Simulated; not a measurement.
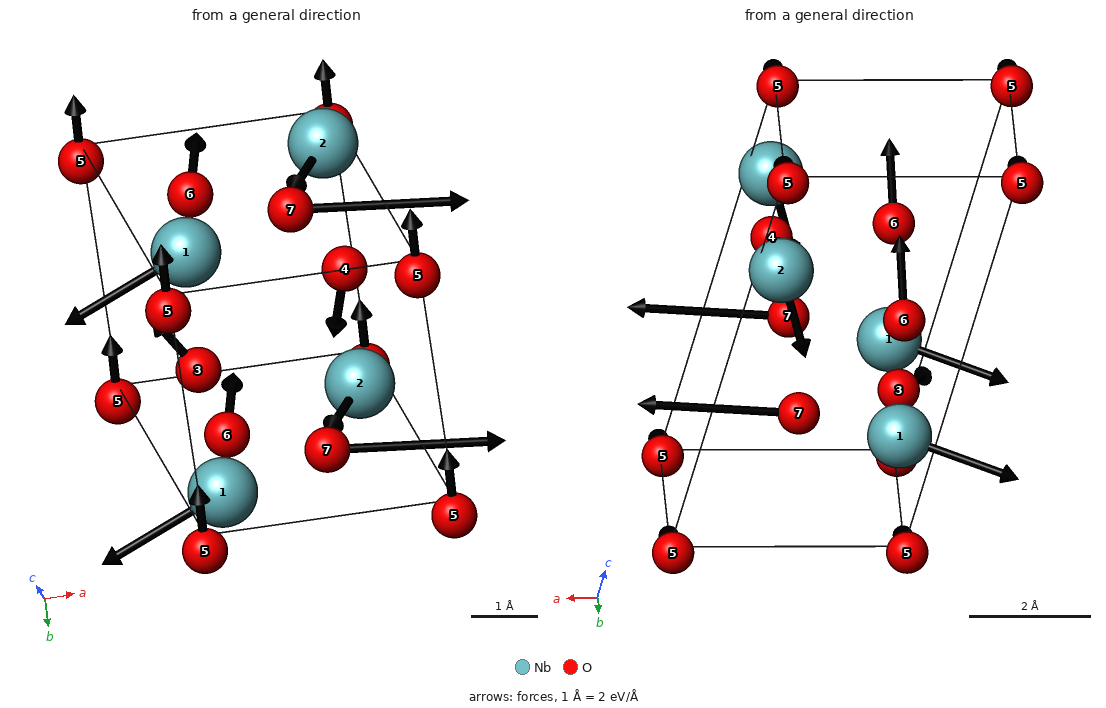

The crystal in a spheres-only representation, seen from two general directions. Lines trace the edges of the cell (the run's own, in a reduced setting). The arrows are the computed forces on the atoms.

System: Nb2O5. Computational set-up: unnamed code, DFT PBEsol, scalar-relativistic, plane waves, PAW, a plane-wave cutoff of 420 eV, k-points about 0.21 Å⁻¹ apart, Gaussian smearing of 0.05 eV, no spin polarisation.

Q: Could this be the end point of a relaxation?

A: No. The atoms still feel forces of up to about 4.8 eV/Å, far above a usual threshold of 0.01 to 0.03 eV/Å.

Q: Which atom feels the largest force?

A: O7, about 4.8 eV/Å.

Q: What is the mean force per element?

A: Mean magnitudes: about Nb 2.7 eV/Å, O 2.4 eV/Å.

It goes back to a structure listed in the Materials Project. The cell was then strained or its atoms displaced on purpose. The program was used for an electronic-structure calculation on it.

Cost: the PBEsol single point behind this (7 atoms in its input) needed 22 s of wall time on 2 threads of Intel Xeon 6975P-C (Granite Rapids), with a peak memory of 0.9 GiB. The host was shared, so the time is rough. The program was a development build.
